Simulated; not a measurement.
**Run report: C$_{2}$H$_{2}$, single-point calculation**

- system: C$_{2}$H$_{2}$
- method: RKS wB97M-V/def2-TZVPPD

The input adds 5 ghost centres (basis functions without nuclei or electrons, not drawn) at the places of a partner molecule, so the energy is that in the basis of the pair. The geometry: rigid move from PBE0-D4/def2-TZVP.

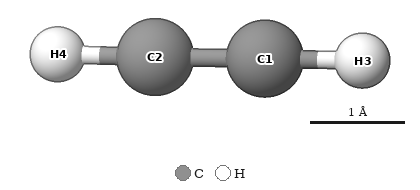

Figure 1. The structure as given in the input (ball-and-stick view, seen at a tilt; atoms are numbered from 1 in the order of the input).

Results in brief:

```csv
quantity,value
outcome,converged
total energy,−2104.1344 eV
SCF solution under orbital rotations,stable
hardware,"4 threads of Arm Neoverse V2, 23 GiB of memory available, shared host"
wall time,4.7 s (CPU time 17 s)
peak memory,0.53 GiB
```

Input file:
```yaml
crystal:
  periodic: [false, false, false]
  atoms:
    - {symbol: C, position_ang: [-0.596745, -0.516738, -2.188952]}
    - {symbol: C, position_ang: [0.471425, -0.019057, -1.976631]}
    - {symbol: H, position_ang: [-1.545373, -0.959394, -2.383507]}
    - {symbol: H, position_ang: [1.418711, 0.423904, -1.774086]}
basis:
  gaussian:
    orbitals: "def2-TZVPPD.json"
    ghost_atoms:
      - {symbol: Si, position_ang: [-0.077444, 0.138874, 1.500153]}
      - {symbol: Cl, position_ang: [1.786614, 0.913871, 1.090562]}
      - {symbol: H, position_ang: [-0.113783, -1.270051, 1.052099]}
      - {symbol: H, position_ang: [-1.093289, 0.950908, 0.796020]}
      - {symbol: H, position_ang: [-0.277916, 0.219493, 2.966086]}
hamiltonian: {xc: {name: wB97M-V}}
```

Launch command:
```bash
dft run in.yaml --threads 4 --pin off --events-out ev --progress --plain --max-ram 9574MiB
```

Output:
```
Functional definition: wB97M-V
  name "wB97M-V"
  cite "Mardirossian & Head-Gordon, J. Chem. Phys. 144, 214110 (2016) doi:10.1063/1.4952647"
  cite "Becke, J. Chem. Phys. 107, 8554 (1997) doi:10.1063/1.475007"
  cite "Vydrov & Van Voorhis, J. Chem. Phys. 133, 244103 (2010) doi:10.1063/1.3521275"
  # Of w^i u^j: cxij and so on, Table III.
  parameter omega = 0.3/bohr
  parameter cx = 0.15
  parameter cx01 = 1.007
  parameter cx10 = 0.259
  parameter css00 = 0.443
  parameter css04 = -1.437
  parameter css10 = -4.535
  parameter css20 = -3.390
  parameter css43 = 4.278
  parameter cos00 = 1.000
  parameter cos10 = 1.358
  parameter cos20 = 2.924
  parameter cos21 = -8.812
  parameter cos60 = -1.390
  parameter cos61 = 9.142
  parameter b = 6.0
  parameter c = 0.01
  gx(w, u) = 1 - cx + cx01*u + cx10*w
  gss(w, u) = css00 + css04*u^4 + css10*w + css20*w^2 + css43*w^4*u^3
  gos(w, u) = cos00 + cos10*w + (cos20 + cos21*u)*w^2 + (cos60 + cos61*u)*w^6
  exchange = spin_sum(e_x_unif_sr(omega)*gx(b97_w, b97_u_x)) + cx*exact_x_sr(omega) + exact_x_lr(omega)
  correlation = spin_sum(e_c_pw_mod_same_spin*gss(b97_w, b97_u_same))
      + integral(e_c_pw_mod_opposite_spin*gos(b97_w_opposite, b97_u_opposite)) + vv10(b, c)
1247 factors; their error is unknown
335 factors; integrals over basis functions are off by at most 3.8e-5 eV
mean field evaluation 1: about -2101.8119 eV, gradient 3.2e1 eV
mean field evaluation 2: about -2103.2910 eV, gradient 1.9e1 eV
mean field evaluation 4: about -2104.1383 eV, gradient 6.4e-2 eV
mean field evaluation 8: about -2104.1343 eV, gradient 2.2e-3 eV
mean field -2104.13430816 eV, -77.3255095915 hartree, gradient 6.4e-5 eV, S^2 0.000000; 0 other end points of the search recorded, 0 dependent functions left out
reference -2104.13435691 eV, -77.3255113829 hartree; 7, 7 occupied and 251, 251 virtual orbitals, 1247 factors
Total energy: -2104.13435691 eV, -77.3255113829 hartree
```
